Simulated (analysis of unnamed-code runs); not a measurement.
# Polaron hop: electron on Mn in Li₂MnO₃

In Li₂MnO₃ (C2/m) one electron was added, which traps itself on a Mn atom with the lattice distorted round it. The picture follows the energy (PBEsol+U, 96 atoms) while all atoms move in a straight line from the structure with the electron on one atom to that with it on another, 4.9 Å away, keeping the lowest state found at each point.

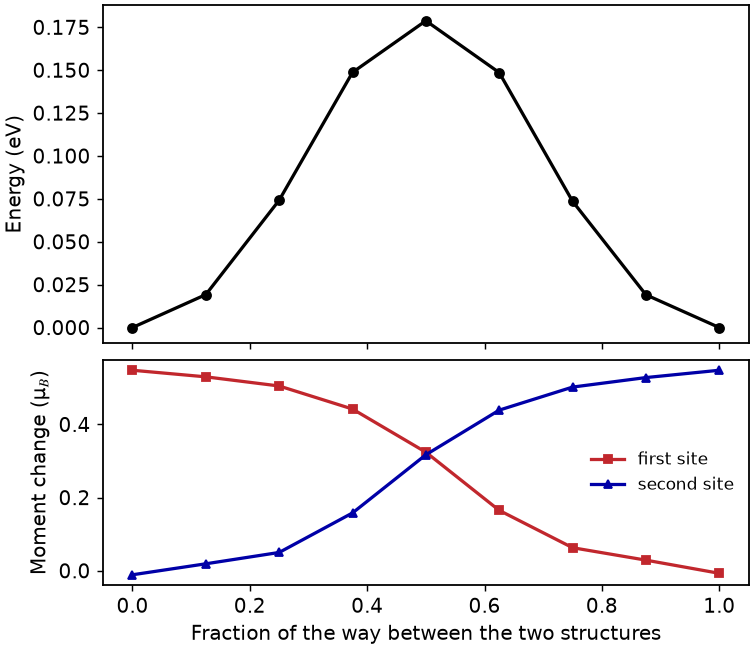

The energy rises to 0.18 eV halfway, and both ends are alike. At the start the electron sits on the first Mn atom, whose moment differs from that in the host by 0.55 μB; at the end it sits on the second. At the top both atoms share it (0.32 and 0.32 μB). The host's moments were all set parallel; with another order the hop can cost something else. The straight line between the structures isn't the lowest path, and only a few of its points were run, so this is a rough figure for the barrier. Both the trapping and the barrier depend on the U that was chosen.

Values given without a source come from calculations.

Wall times in the study that this comes from, which may hold more runs than are used here (PBEsol+U, spin-polarised, Li2MnO3, cutoff 420 eV), all on 1 × NVIDIA GB200 (shared by up to 2 runs) with 32 threads of Arm Neoverse V2, shared host:

| run | atoms | charge | k-mesh | runs | wall time |
| --- | --- | --- | --- | --- | --- |
| cell relaxation | 12 | 0 | 7×7×6 | 1 | 9.3 s |
| relaxation of atoms | 96 | 0 | 1×1×1 | 1 | 4.7 s |
| relaxation of atoms | 96 | -1 | 1×1×1 | 2 | 5.5 to 6.1 s each |
| SCF, from a saved state | 96 | -1 | 1×1×1 | 10 | 2.3 to 3.8 s each |
| SCF | 96 | -1 | 1×1×1 | 1 | 3.8 s |

Each time is that of one step. Some steps read the files of earlier runs, which need not all be listed here.
